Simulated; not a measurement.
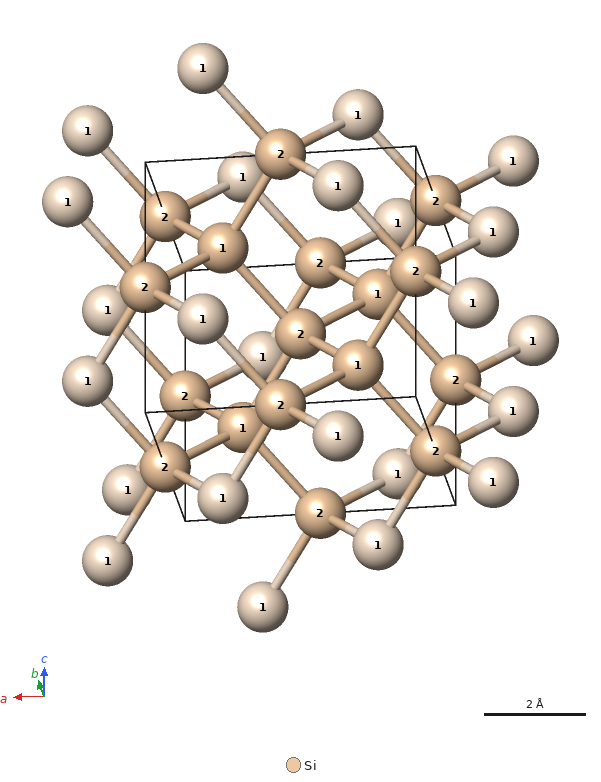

**Figure 1.** The input geometry (ball-and-stick view of the cell 4 times as large as that of the calculation, set on its symmetry axes, seen at an oblique angle; neighbours outside the cell are drawn fainter; atoms are numbered from 1 in the order of the input). Near neighbours in the crystal (not all of them lie inside the picture): Si has 4 Si at 2.35 Å.

Si: single-point calculation

System: Si (2 atoms in the cell).
Method: DFT, PBEsol, plane waves, PAW, no spin polarisation.

The structure derives from a Materials Project entry. Figures and captions count atoms from 1; the log counts them from 0 in places.

## The input
```yaml
crystal:
  lattice:
    - [0.0, 2.7169171022, 2.7169171022]
    - [2.7169171022, 0.0, 2.7169171022]
    - [2.7169171022, 2.7169171022, 0.0]
  atoms:
    - { symbol: Si, position: [0.75, 0.75, 0.75] }
    - { symbol: Si, position: [0.5, 0.5, 0.5] }
basis:
  ecutwfc: 420
  ecutrho_ratio: 9
kpoints:
  mp_grid: { grid: [12, 12, 12] }
hamiltonian:
  xc: pbesol
scf:
  occupations: { method: tetrahedron }
  mixing: { preconditioner: resta }
output:
  forces: true
  eigenvalues: true
  stress: true
```

Hardware: 8 threads of Intel Xeon @ 2.50GHz (Skylake/Cascade Lake), 64 GiB of memory available, shared host.

Launched with:
```bash
dft run input.yaml --threads 8 --pin off --max-ram 20480MiB --backend cpu --events-out ev --progress --plain --runs-dir out
```

## Log
```
Warning: output.forces, output.stress, relax.cell or npt_langevin: where a Kohn–Sham band that disperses or a degenerate level is filled in part under the method tetrahedron, the forces or the stress that this run publishes need not agree with its energy (scf.occupations.method in the input reference, under Limitations); prefer a smearing scheme for the forces or the stress
Engine: dft, x86_64-unknown-linux-gnu
Pseudopotentials: kind: paw
Pseudopotential: Si, paw, valence charge 4, recommended cutoff 420 eV (normal), Si.paw
Functional definition: PBEsol
  exchange = pbesol_x
  correlation = pbesol_c
Crystal: 2 atoms, lattice volume = 40.111 Å³
Basis set: ecut = 420 eV, 749 PW (Γ), exchange–correlation on 80×80×80 points (8 copies of the dense FFT grid, shifted against one another)
Bands: 8, of which v1, the nominal top of the filled ones, is band 4 counted from 1 (3 counted from 0)
Symmetry: 48 space group operations
Space group: Fd-3m (ITA 227), of the structure as read, at distance tolerance 3.4e-5 Å
k-points: 72 of 1728
Non-local potential: Si, projectors of the file, l = 0: 2, l = 1: 2, l = 2: 2
PAW form: soft (Blöchl's): semilocal exchange-correlation on the pseudo side does not see the compensation charge
PAW frozen core: Si, regenerated for the run's functional, and the local potential with it (the file was generated under x = pbe(κ = 0.804, μ = 0.2195149727645171), c = pbe(β = 0.06672455060314922))
PAW one-centre angular grid: Si, 110 points (default); XC on 64 Gauss nodes
Initial density: superposition of atomic densities (neutral atoms: chi_scale 0, normalization atom), corrected by the library's trained network
Initial wavefunctions: pseudopotential atomic-orbital guess
Functional: x = pbesol(κ = 0.804, μ = 0.12345679012345678), c = pbesol(β = 0.046)
SCF iter   1: F=—  HF=-1242.985425 eV  |F-HF|=—  |Δ(HF+E_count)|=         —  Δρ=2.92e-3  dr2=3.84e-3  ethr=1.77e-3  ⟨swp⟩=6.2  Hψ=5241  notcnv=0
preconditioner: resta → Resta (q_TF=auto, 2.085 Å⁻¹)  ε∞=4.1, the Penn estimate 4.1046708713988815  [insulator: Δε(μ)=0.442 eV  Ē_g=9.412 eV  ℏωp=16.6 eV]
SCF iter   2: F=—  HF=-1242.985127 eV  |F-HF|=—  |Δ(HF+E_count)|=   2.98e-4  Δρ=1.54e-3  dr2=1.17e-3  ethr=4.80e-5  ⟨swp⟩=1.7  Hψ=1260  notcnv=0
SCF iter   3: F=—  HF=-1242.984955 eV  |F-HF|=—  |Δ(HF+E_count)|=   1.72e-4  Δρ=1.62e-4  dr2=1.64e-5  ethr=1.46e-5  ⟨swp⟩=3.0  Hψ=1151  notcnv=0
SCF iter   4: F=—  HF=-1242.984966 eV  |F-HF|=—  |Δ(HF+E_count)|=   1.11e-5  Δρ=5.25e-5  dr2=6.59e-7  ethr=2.04e-7  ⟨swp⟩=2.9  Hψ=1145  notcnv=0
SCF iter   5: F=-1242.984966 eV  HF=-1242.984966 eV  |F-HF|=3.32e-9  |Δ(HF+E_count)|=   2.60e-7  Δρ=9.31e-6  dr2=2.08e-8  ethr=1.25e-9  ⟨swp⟩=4.0  Hψ=1729  notcnv=0
SCF 1 converged in 5 iterations: F = -1242.984966 eV  dr2 = 2.08e-8
  greatest PAW one-centre occupation: 0.637 electrons in one spin orbital (limit 2), on the Si atom at site 1 (counted from 0), in its partial waves of l = 0
```

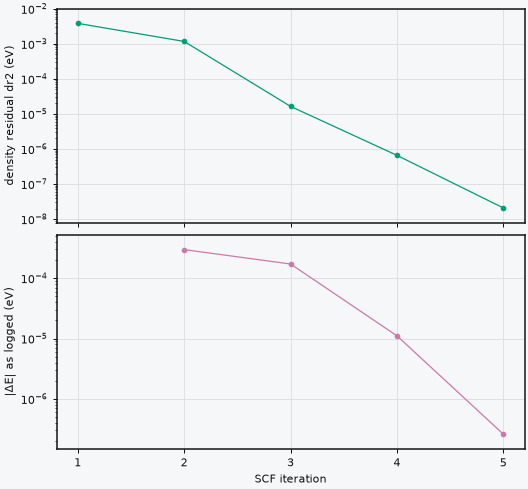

**Figure 2.** Convergence of the self-consistent field: density residual dr2 and size of the energy change against the SCF iteration. The residual falls at every step.

```
SCF converged after 5 iterations
Stability not checked: this state was not tested for a lower state beside it, because cold or Methfessel-Paxton smearing, or corrected tetrahedra, fill the levels in a way that the test cannot read (fill_not_monotonic; see scf.lower_state_search)
Free energy (F): -1242.984966 eV
Harris-Foulkes:  -1242.984966 eV  (|F-HF|=3.32e-9)
Internal energy: -1242.984966 eV  (E = F + TS)
E sigma→0 (E₀):  -1242.984966 eV
Fermi energy:    6.163359 eV
--- Per-component energies (eV) ---
  E_band       = 8.663963
  E_kinetic    = 80.518227
  E_local      = -54.707765  (includes V_loc(G=0)·N_el)
  E_nonlocal   = 52.106523
  E_hartree    = 14.650464
  E_xc         = -109.326781
  E_vxc        = -93.620129  (∫ρ·V_xc dr)
  E_paw        = -997.888759  (= ΣΔE_a)
  E_vpaw       = -4.933319  (= ΣTr[D̂ρ^β])
  E_aug_tail   = 0.000001  (compensation charges beyond the density's cutoff)
  E_ewald      = -228.399997
  E_core_change = 0.063121  (= ΣΔE_core)
  E_smearing   = -0.000000  (= −TS)
  E_closure    = -0.000000  (closes the sum)
  Σ components = -1242.984966   (vs F -1242.984966, Δ=0.00e0)
--- Forces (eV/Å), atoms counted from 1 ---
  atom   1  Si    -0.00000000    -0.00000000    -0.00000000
  atom   2  Si     0.00000000    -0.00000000    -0.00000000
  max |Σ_I F_I| component: 4.39e-17 eV/Å
--- Stress (GPa, compression-positive) ---
       -0.009172      -0.000000       0.000000
       -0.000000      -0.009172      -0.000000
        0.000000       0.000000      -0.009172
  P = ⅓ Tr σ = -0.0092 GPa (-0.092 kbar)
--- Band table (eV; the first three rows and the last of 72) ---
  k-point 0: bands = ["-5.8127", "6.1634", "6.1634", "6.1634", "8.6827", "8.6827", "8.6827", "9.4543"]
  k-point 1: bands = ["-5.7215", "5.2954", "6.0180", "6.0180", "8.7169", "8.8957", "8.8957", "10.1248"]
  k-point 2: bands = ["-5.4507", "3.7661", "5.7095", "5.7095", "8.4463", "9.3323", "9.3323", "11.5437"]
  k-point 71: bands = ["-1.4912", "-1.4912", "2.2672", "2.2672", "10.3391", "10.3391", "11.1019", "11.1019"]
```

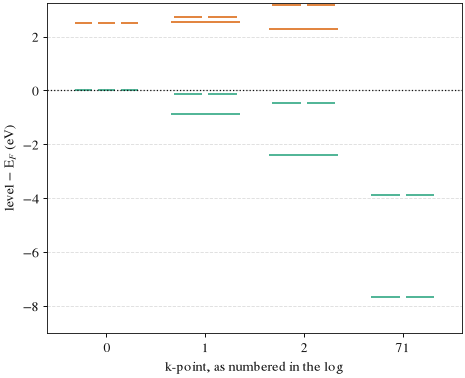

**Figure 3.** Kohn–Sham levels near the Fermi level (dotted) at the few k-points that the log prints; levels within 0.02 eV of each other stand side by side. Among these points the highest filled and lowest empty levels are 2.28 eV apart; the gap on the full mesh, 0.46 eV, has an edge at a point that isn't printed.

## Results in brief

```tsv
quantity	value
outcome	converged
space group (tolerance 0.01 Å)	Fd-3m (227)
electrons treated	8
free energy	−1242.9850 eV
Fermi energy	6.163 eV
gap on the k-point mesh	0.46 eV
pressure	−0.01 GPa
largest force (length of the vector)	under 0.001 eV/Å
peak memory	0.41 GiB
```

## Remarks

Settings chosen away from the usual ones: basis.ecutrho_ratio set to 9; scf.mixing.preconditioner set to resta; scf.occupations.width removed; scf.occupations.method set to tetrahedron (from gaussian).

Cost: the run behind this (2 atoms in its input) took 0.49 s of wall time on 8 threads of Intel Xeon Platinum 8259CL (Skylake/Cascade Lake). The machine was shared, so the time is rough. The program was a development build.
